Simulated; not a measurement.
## Run report: BSiH$_{5}$SF$_{2}$, single-point calculation

The run: single-point calculation of BSiH$_{5}$SF$_{2}$. Method and program: RKS PBE0-D4/def2-TZVPP.

The geometry is the product side of a reaction. The reaction was set up to form B1–Si6 and S2–H5 and to break B1–S2 and H5–Si6 (atoms counted from 1 in the order of the input); sticks are drawn by distance alone. The geometry comes from this level: PBE0-D4/def2-TZVP.

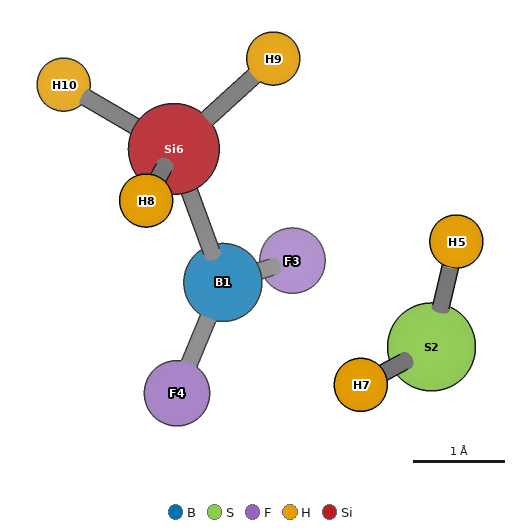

Fig. 1: The structure as given in the input (ball-and-stick view, seen at a tilt; atoms are numbered from 1 in the order of the input).

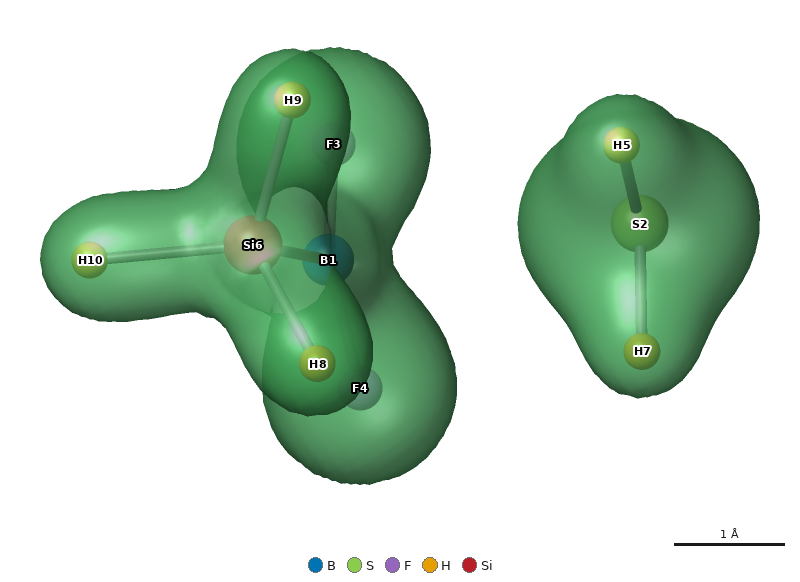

Fig. 2: Isosurface of the electron density at 0.4 e/Å³ (green), seen from the side. At this value the surface falls into two separate pieces. It is pinched off along the B···S (3.04 Å) contacts. On the grid the lowest density along these lines, outside the cores, is 0.09 e/Å³ (B···S, 3.04 Å), 1.5 e/Å³ (B–F, 1.32 Å), 0.73 e/Å³ (Si–B, 2.03 Å) and 1.5 e/Å³ (S–H, 1.34 Å).

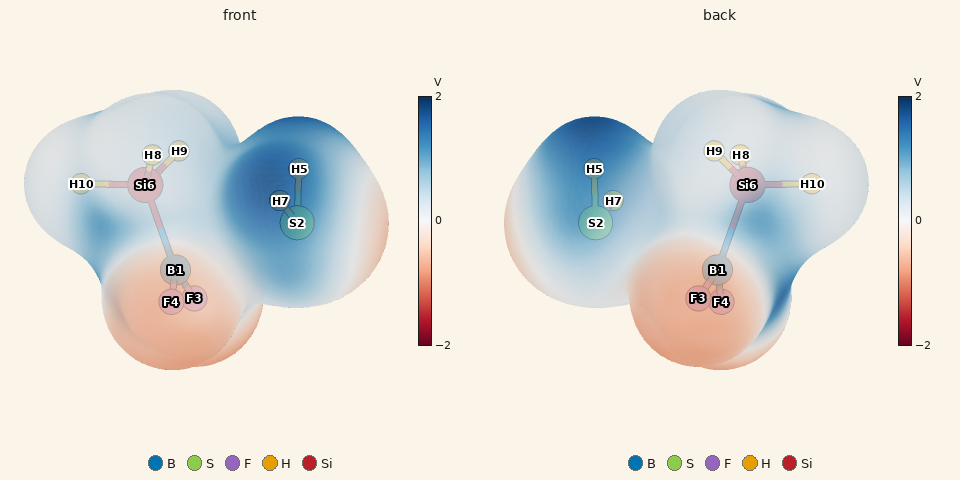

Fig. 3: The molecular electrostatic potential painted on the density surface at 0.002 e/bohr³, seen at a tilt and from behind; the colour scale runs from red (negative) to blue (positive). A positive charge is drawn to the negative regions and a negative charge to the positive ones.

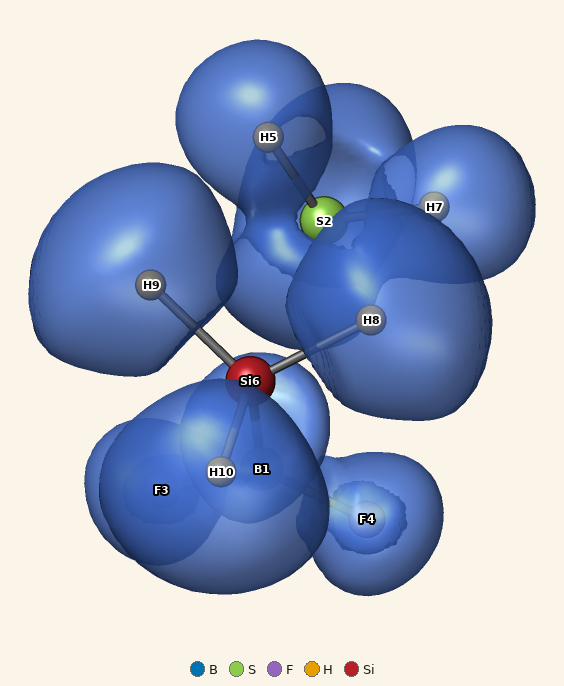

Fig. 4: Isosurface of the electron localisation function at 0.75 (blue), seen at an oblique angle. Core shells and regions of very low density are left out. Values along some short contacts: B1···S2 (3.04 Å): the ELF peaks at about 0.95 between the atoms.

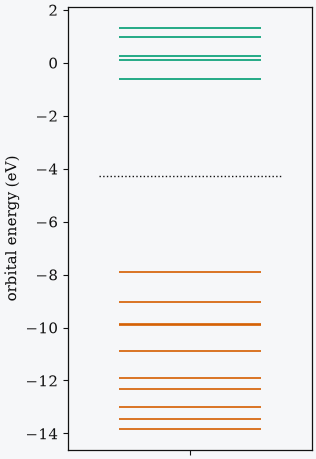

Fig. 5: Orbital energies near the frontier; the dotted line parts filled from empty levels, and levels within 0.02 eV of each other stand side by side. Highest filled −7.92 eV, lowest empty −0.63 eV, 7.29 eV apart.

These pictures come from the run below.

### Input
```yaml
crystal:
  periodic: [false, false, false]
  atoms:
    - {symbol: B, position_ang: [-0.121819, -1.282345, 0.500241]}
    - {symbol: S, position_ang: [1.147345, -0.121780, -2.004584]}
    - {symbol: F, position_ang: [-0.890467, -2.142740, -0.147113]}
    - {symbol: F, position_ang: [1.042291, -1.747187, 0.929077]}
    - {symbol: H, position_ang: [0.379840, 0.945848, -2.274133]}
    - {symbol: Si, position_ang: [-0.775755, 0.575321, 0.990228]}
    - {symbol: H, position_ang: [2.053991, 0.621049, -1.350867]}
    - {symbol: H, position_ang: [0.373044, 1.509320, 1.132716]}
    - {symbol: H, position_ang: [-1.692951, 1.094959, -0.058914]}
    - {symbol: H, position_ang: [-1.515517, 0.547554, 2.283450]}
basis:
  gaussian: {orbitals: def2-TZVPP}
hamiltonian: {xc: pbe0, dispersion: d4}
output: {orbitals: {seedname: orbitals}}
```

Run as:
```bash
dft run in.yaml --threads 4 --pin off --events-out ev --progress --plain --max-ram 9574MiB
```

### Log
```
Functional definition: PBE0
  name "PBE0"
  cite "Adamo & Barone, J. Chem. Phys. 110, 6158 (1999) doi:10.1063/1.478522"
  cite "Perdew, Burke & Ernzerhof, Phys. Rev. Lett. 77, 3865 (1996) doi:10.1103/PhysRevLett.77.3865"
  parent pbe
  parameter a = 0.25
  parameter kappa = 0.804
  parameter beta = 0.06672455060314922
  exchange = (1 - a)*pbe_x(kappa = kappa, mu = beta*pi^2/3) + a*exact_x
  correlation = pbe_c(beta = beta)
1382 factors; their error is unknown
mean field evaluation 1: about -24895.1111 eV, gradient 3.8e1 eV
mean field evaluation 2: about -24893.8766 eV, gradient 5.1e1 eV
mean field evaluation 4: about -24897.2566 eV, gradient 1.1e0 eV
mean field evaluation 8: about -24897.3053 eV, gradient 2.0e-1 eV
mean field evaluation 16: about -24897.3053 eV, gradient 4.1e-5 eV
mean field -24897.30533162 eV, -914.9590949373 hartree, gradient 4.1e-5 eV, S^2 0.000000; 0 other end points of the search recorded, 0 dependent functions left out
reference -24897.30536608 eV, -914.9590962038 hartree; 29, 29 occupied and 218, 218 virtual orbitals, 1382 factors
Total energy: -24897.48548421 eV, -914.9657154228 hartree
```

### Results in brief

| quantity | value |
| --- | --- |
| outcome | converged |
| total energy | −24897.4855 eV |
| mean-field energy | −24897.3054 eV |
| dispersion energy | −0.1801 eV |
| SCF solution under orbital rotations | stable |
| HOMO | −7.92 eV |
| LUMO | −0.63 eV |
| hardware | 4 threads of Arm Neoverse V2, 23 GiB of memory available, shared host |
| wall time | 2.7 s (CPU time 10 s) |
| peak memory | 0.62 GiB |
